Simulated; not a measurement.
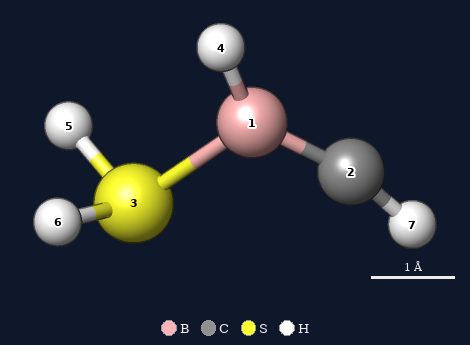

Fig. 1: The structure as given in the input (ball-and-stick view, seen at a tilt; atoms are numbered from 1 in the order of the input). Bond lengths as drawn: B–C 1.39 Å, B–H 1.19 Å, B–S 1.95 Å, C–H 1.07 Å and H–S 1.35 Å.

## Run report: CH4BS, single-point calculation

The run: single-point calculation of CH4BS, multiplicity 2. Method and program: UKS r2SCAN-D4/def2-TZVPP.

The geometry comes from this level: PBE0-D4/def2-TZVP.

Log
```
Functional definition: r2SCAN
  name "r2SCAN"
  cite "Furness, Kaplan, Ning, Perdew & Sun, J. Phys. Chem. Lett. 11, 8208 (2020) doi:10.1021/acs.jpclett.0c02405"
  cite "Furness, Kaplan, Ning, Perdew & Sun, J. Phys. Chem. Lett. 11, 9248 (2020) doi:10.1021/acs.jpclett.0c03077"
  parent r2scan
  parameter k0 = 0.174
  parameter k1 = 0.065
  parameter a1 = 4.9479
  exchange = r2scan_x(k0 = k0, k1 = k1, a1 = a1)
  correlation = r2scan_c
869 factors; their error is unknown
mean field evaluation 1: about -12599.8510 eV, gradient 4.0e1 eV
mean field evaluation 2: about -12520.1529 eV, gradient 9.7e1 eV
mean field evaluation 4: about -12609.1766 eV, gradient 7.0e0 eV
mean field evaluation 8: about -12609.4218 eV, gradient 1.8e-1 eV
mean field evaluation 16: about -12609.4102 eV, gradient 6.9e-3 eV
mean field -12609.41022217 eV, -463.3872786996 hartree, gradient 4.3e-5 eV, S^2 0.766906; 0 other end points of the search recorded, 0 dependent functions left out
reference -12609.41023584 eV, -463.3872792019 hartree; 16, 15 occupied and 144, 145 virtual orbitals, 869 factors
Total energy: -12609.43624006 eV, -463.3882348393 hartree
```

This output came from the following input.

The input
```yaml
crystal:
  periodic: [false, false, false]
  atoms:
    - {symbol: B, position_ang: [-0.219578, 0.191915, -0.699639]}
    - {symbol: C, position_ang: [1.062117, 0.261630, -1.238931]}
    - {symbol: S, position_ang: [-0.052490, -0.298122, 1.184503]}
    - {symbol: H, position_ang: [-1.346309, 0.343246, -1.058044]}
    - {symbol: H, position_ang: [-0.943280, -1.297362, 1.382744]}
    - {symbol: H, position_ang: [-0.844295, 0.567538, 1.859012]}
    - {symbol: H, position_ang: [2.126133, 0.239898, -1.374955]}
basis:
  gaussian: {orbitals: def2-TZVPP}
magnetization: {spin_polarized: true, initial_magnetization: 1}
hamiltonian: {xc: r2scan, dispersion: d4}
```

Run as:
```bash
dft run in.yaml --threads 2 --pin off --events-out ev --progress --plain --max-ram 4352MiB
```

Summary

| quantity | value |
| --- | --- |
| outcome | converged |
| total energy | −12609.4362 eV |
| mean-field energy | −12609.4102 eV |
| dispersion energy | −0.0260 eV |
| ⟨S²⟩ | 0.767 |
| SCF solution under orbital rotations | stable |
| hardware | 2 threads of Arm Neoverse V2, 23 GiB of memory available, shared host |
| wall time | 6 s (CPU time 11 s) |
| peak memory | 0.22 GiB |
